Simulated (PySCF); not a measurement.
**CH3N (methanimine): levels of theory compared**

Aim: a comparison of 3 runs (PBE0/STO-6G, UPBE0/STO-6G, UMP2/STO-6G) of CH3N (methanimine). The job is set up through a Python script.

Program for the calculation: PySCF 2.14.0.

8 further runs of the same task are left out: 8 set aside as unsound or not needed.

## Step 1: The structure to begin with

CH3N has 5 atoms, charge 0, and is taken as a singlet. SMILES: `C=N`. The N2–H5 distance was set to 1.837 Å, away from the relaxed value. At this shape a bond of the SMILES string is far longer than usual.

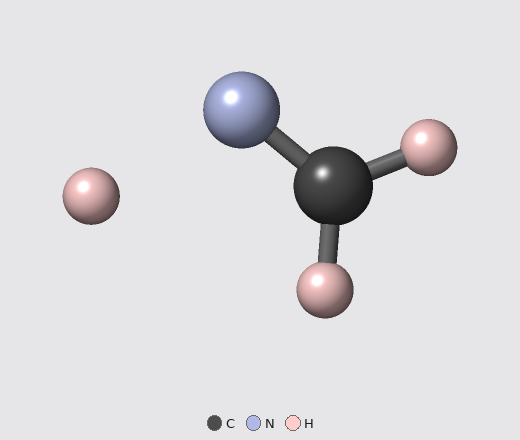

Viewed from a chosen angle; carbon dark grey, nitrogen light blue, hydrogen pink.

## Step 2: The energy at PBE0/STO-6G (run 1)

run.py

```python
from pyscf import gto, dft

mol = gto.M(
    atom=[
    ('C', (0.423974, -1.054863, -0.047835)),
    ('N', (1.084374, -0.014063, -0.311735)),
    ('H', (-0.629026, -1.068963, 0.256865)),
    ('H', (0.918674, -2.025263, -0.122035)),
    ('H', (0.046700, 1.489800, -0.118600)),
],
    max_memory=1860,
    basis='sto-6g',
    verbose=4,
)

mf = dft.RKS(mol)
mf.xc = 'pbe0'
mf.conv_tol = 1e-10
mf.grids.level = 5
mf.kernel()
if not mf.converged:
    mf = mf.newton().run(mf.mo_coeff, mf.mo_occ)

etot = mf.e_tot
print('Final energy', etot)
```

The run is started by

```bash
$ OMP_NUM_THREADS=1 python run.py
```

Standard output:

```text
PySCF version 2.14.0

[INPUT] num. atoms = 5
[INPUT] num. electrons = 16
[INPUT] charge = 0
[INPUT] spin (= nelec alpha-beta = 2S) = 0
[INPUT] symmetry False subgroup None
[INPUT] Mole.unit = angstrom
[INPUT] Symbol           X                Y                Z      unit          X                Y                Z       unit  Magmom
[INPUT]  1 C      0.423974000000  -1.054863000000  -0.047835000000 AA    0.801194743936  -1.993402168937  -0.090395049169 Bohr   0.0
[INPUT]  2 N      1.084374000000  -0.014063000000  -0.311735000000 AA    2.049169876599  -0.026575218490  -0.589093773441 Bohr   0.0
[INPUT]  3 H     -0.629026000000  -1.068963000000   0.256865000000 AA   -1.188686865231  -2.020047307293   0.485404500986 Bohr   0.0
[INPUT]  4 H      0.918674000000  -2.025263000000  -0.122035000000 AA    1.736042257759  -3.827192400215  -0.230612727611 Bohr   0.0
[INPUT]  5 H      0.046700000000   1.489800000000  -0.118600000000 AA    0.088250210017   2.815313980377  -0.224121518373 Bohr   0.0

nuclear repulsion = 30.9135889371017
number of shells = 9
number of NR pGTOs = 78
number of NR cGTOs = 13
basis = sto-6g
ecp = {}

******** <class 'pyscf.dft.rks.RKS'> ********
method = RKS
initial guess = minao
damping factor = 0
level_shift factor = 0
DIIS = <class 'pyscf.scf.diis.CDIIS'>
diis_start_cycle = 1
diis_space = 8
diis_damp = 0
SCF conv_tol = 1e-10
SCF conv_tol_grad = None
SCF max_cycles = 50
direct_scf = True
direct_scf_tol = 1e-13
XC library pyscf.dft.libxc version 7.0.0
    S. Lehtola, C. Steigemann, M. J.T. Oliveira, and M. A.L. Marques.,  SoftwareX 7, 1–5 (2018)
XC functionals = pbe0
radial grids:
    Treutler-Ahlrichs [JCP 102, 346 (1995); DOI:10.1063/1.469408] (M4) radial grids

becke partition: Becke, JCP 88, 2547 (1988); DOI:10.1063/1.454033
pruning grids: <function nwchem_prune>
grids dens level: 5
symmetrized grids: False
atomic radii adjust function: <function treutler_atomic_radii_adjust>
small_rho_cutoff = 0
Set gradient conv threshold to 1e-05
Initial guess from minao.
tot grids = 155712
init E= -94.0917208121929
  HOMO = -0.210286759761284  LUMO = -0.0491223009603293  gap/eV = 4.38551
cycle= 1 E= -94.0069431808282  delta_E= 0.0848  |g|= 0.399  |ddm|= 2.76
  HOMO = -0.112012854485048  LUMO = 0.0786154069919034  gap/eV = 5.18726
cycle= 2 E= -93.7330252967395  delta_E= 0.274  |g|= 0.901  |ddm|= 1.67
  HOMO = -0.181899552678501  LUMO = 0.0220498531330179  gap/eV = 5.54975
cycle= 3 E= -94.0613158352574  delta_E= -0.328  |g|= 0.0707  |ddm|= 1.33
  HOMO = -0.188437438671503  LUMO = 0.0110982646555751  gap/eV = 5.42964
cycle= 4 E= -94.0636092824569  delta_E= -0.00229  |g|= 0.0339  |ddm|= 0.205
  HOMO = -0.189609465529089  LUMO = 0.013715192994543  gap/eV = 5.53275
cycle= 5 E= -94.0642665141106  delta_E= -0.000657  |g|= 0.0032  |ddm|= 0.0705
  HOMO = -0.189165331047092  LUMO = 0.0145522001112367  gap/eV = 5.54344
cycle= 6 E= -94.0642706512705  delta_E= -4.14e-06  |g|= 0.000289  |ddm|= 0.00468
  HOMO = -0.189224294106627  LUMO = 0.014470987307721  gap/eV = 5.54283
cycle= 7 E= -94.0642706980564  delta_E= -4.68e-08  |g|= 9.3e-05  |ddm|= 0.000691
  HOMO = -0.189225644685659  LUMO = 0.0144666868318436  gap/eV = 5.54275
cycle= 8 E= -94.064270701185  delta_E= -3.13e-09  |g|= 1.77e-05  |ddm|= 0.000118
  HOMO = -0.189225829662434  LUMO = 0.0144668454077042  gap/eV = 5.54276
cycle= 9 E= -94.0642707013252  delta_E= -1.4e-10  |g|= 2.01e-06  |ddm|= 2.55e-05
  HOMO = -0.189225880007732  LUMO = 0.0144668781297291  gap/eV = 5.54276
cycle= 10 E= -94.0642707013271  delta_E= -1.88e-12  |g|= 2.02e-07  |ddm|= 2.82e-06
  HOMO = -0.189225904482052  LUMO = 0.0144668807143961  gap/eV = 5.54276
Extra cycle  E= -94.0642707013269  delta_E= 1.85e-13  |g|= 5.82e-07  |ddm|= 1.14e-06
converged SCF energy = -94.0642707013269
Final energy -94.06427070132693
```

Wall time 2.1 s (1 thread of Arm Neoverse V2, shared host); peak memory 0.17 GiB.

## Step 3: The energy at UPBE0/STO-6G (run 2)

job.py

```python
from pyscf import gto, dft

molecule = gto.M(
    atom='''
C    0.423974  -1.054863  -0.047835
N    1.084374  -0.014063  -0.311735
H   -0.629026  -1.068963   0.256865
H    0.918674  -2.025263  -0.122035
H    0.046700   1.489800  -0.118600
''',
    basis='sto-6g',
    verbose=3,
    max_memory=1860,
    charge=0,
    spin=0,
)

calc0 = dft.UKS(molecule, xc='pbe0')
calc0.grids.level = 5
calc0.conv_tol = 1e-10
calc0.kernel()
if not calc0.converged:
    calc0 = calc0.newton().run(calc0.mo_coeff, calc0.mo_occ)
for _ in range(3):
    mo, _, stable, _ = calc0.stability(return_status=True)
    if stable:
        break
    calc0.kernel(calc0.make_rdm1(mo, calc0.mo_occ))

e_final = calc0.e_tot
print('E = %.10f Eh' % e_final)
```

The run is started by

```bash
$ OMP_NUM_THREADS=1 python job.py
```

Standard output:

```text
converged SCF energy = -94.0642707013272  <S^2> = 7.5210949e-12  2S+1 = 1
<class 'pyscf.dft.uks.UKS'> wavefunction has an internal instability
converged SCF energy = -94.0749978114474  <S^2> = 0.55043052  2S+1 = 1.7893357
<class 'pyscf.dft.uks.UKS'> wavefunction is stable in the internal stability analysis
E = -94.0749978114 Eh
```

Wall time 14 s (1 thread of Arm Neoverse V2, shared host); peak memory 0.38 GiB.

## Step 4: A single-point energy at UMP2/STO-6G (run 3)

input.xyz

```xyz
5
CH3N
C      0.423974    -1.054863    -0.047835
N      1.084374    -0.014063    -0.311735
H     -0.629026    -1.068963     0.256865
H      0.918674    -2.025263    -0.122035
H      0.046700     1.489800    -0.118600
```

job.py

```python
from pyscf import gto, scf, mp

system = gto.Mole()
system.atom = 'input.xyz'
system.verbose = 4
system.basis = 'sto-6g'
system.max_memory = 1860
system.build()

myscf = scf.UHF(system)
myscf.conv_tol = 1e-10
myscf.kernel()
if not myscf.converged:
    myscf = myscf.newton().run(myscf.mo_coeff, myscf.mo_occ)
for _ in range(3):
    mo, _, stable, _ = myscf.stability(return_status=True)
    if stable:
        break
    myscf.kernel(myscf.make_rdm1(mo, myscf.mo_occ))

pt = mp.MP2(myscf, frozen=2).run()
e_tot = pt.e_tot
print('E = %.10f Eh' % e_tot)
```

The run is started by

```bash
$ OMP_NUM_THREADS=1 python job.py
```

Standard output:

```text
PySCF version 2.14.0

[INPUT] num. atoms = 5
[INPUT] num. electrons = 16
[INPUT] charge = 0
[INPUT] spin (= nelec alpha-beta = 2S) = 0
[INPUT] symmetry False subgroup None
[INPUT] Mole.unit = angstrom
[INPUT] Symbol           X                Y                Z      unit          X                Y                Z       unit  Magmom
[INPUT]  1 C      0.423974000000  -1.054863000000  -0.047835000000 AA    0.801194743936  -1.993402168937  -0.090395049169 Bohr   0.0
[INPUT]  2 N      1.084374000000  -0.014063000000  -0.311735000000 AA    2.049169876599  -0.026575218490  -0.589093773441 Bohr   0.0
[INPUT]  3 H     -0.629026000000  -1.068963000000   0.256865000000 AA   -1.188686865231  -2.020047307293   0.485404500986 Bohr   0.0
[INPUT]  4 H      0.918674000000  -2.025263000000  -0.122035000000 AA    1.736042257759  -3.827192400215  -0.230612727611 Bohr   0.0
[INPUT]  5 H      0.046700000000   1.489800000000  -0.118600000000 AA    0.088250210017   2.815313980377  -0.224121518373 Bohr   0.0

[... 92 lines left out ...]
converged SCF energy = -93.5332691660308  <S^2> = 1.2203571e-11  2S+1 = 1
[... 84 lines left out ...]
converged SCF energy = -93.6273406008882  <S^2> = 1.2271803  2S+1 = 2.4307861
[... 3 lines left out ...]
******** <class 'pyscf.mp.ump2.UMP2'> ********
nocc = (np.int64(6), np.int64(6)), nmo = (11, 11)
frozen orbitals 2
E(UMP2) = -93.7036347628866  E_corr = -0.076294161998404
E(SCS-UMP2) = -93.7077812501559  E_corr = -0.0804406492677532
E_corr(same-spin) = -0.0128219366888441
E_corr(oppo-spin) = -0.0634722253095598
E = -93.7036347629 Eh
```

Wall time 0.7 s (1 thread of Arm Neoverse V2, shared host); peak memory 0.12 GiB.

## Step 5: Overview of the runs

```csv
run,level,follow instability,integration grid,energy (Eh),dipole moment (D) of the reference,HOMO energy (eV),LUMO energy (eV),wall time
1,PBE0/STO-6G,–,5,-94.064271,1.74,-5.15,0.39,2.1 s
2,UPBE0/STO-6G,yes,5,-94.074998,1.71,-5.71,0.99,14 s
3,UMP2/STO-6G,yes,–,-93.703635,1.80,-10.30,8.01,0.7 s
```

## Step 6: Results

| quantity | value |
| --- | --- |
| run 3: total energy | -93.70363 Eh |
| run 3: dipole moment (Hartree–Fock density) | 1.80 D |
| run 3: HOMO energy (Hartree–Fock orbitals) | -10.30 eV |
| run 3: LUMO energy (Hartree–Fock orbitals) | 8.01 eV |
| run 3: HOMO–LUMO gap (Hartree–Fock orbitals) | 18.32 eV |
| run 3: correlation energy (2 core orbitals frozen) | -76.3 mEh |
| run 3: ⟨S²⟩ of the reference determinant | 1.227 |

In words: In runs 1, 2, 3 the basis is minimal, so the values are rough. In run 1 a closed-shell determinant meets a far-stretched bond, which it describes badly. Spin contamination of the reference: run 3 ⟨S²⟩ = 1.23, run 2 ⟨S²⟩ = 0.55. Where it is this large, the reference is a mixture of spin states, and values that rest on it are in doubt. All runs together took 17 s, the longest 14 s.
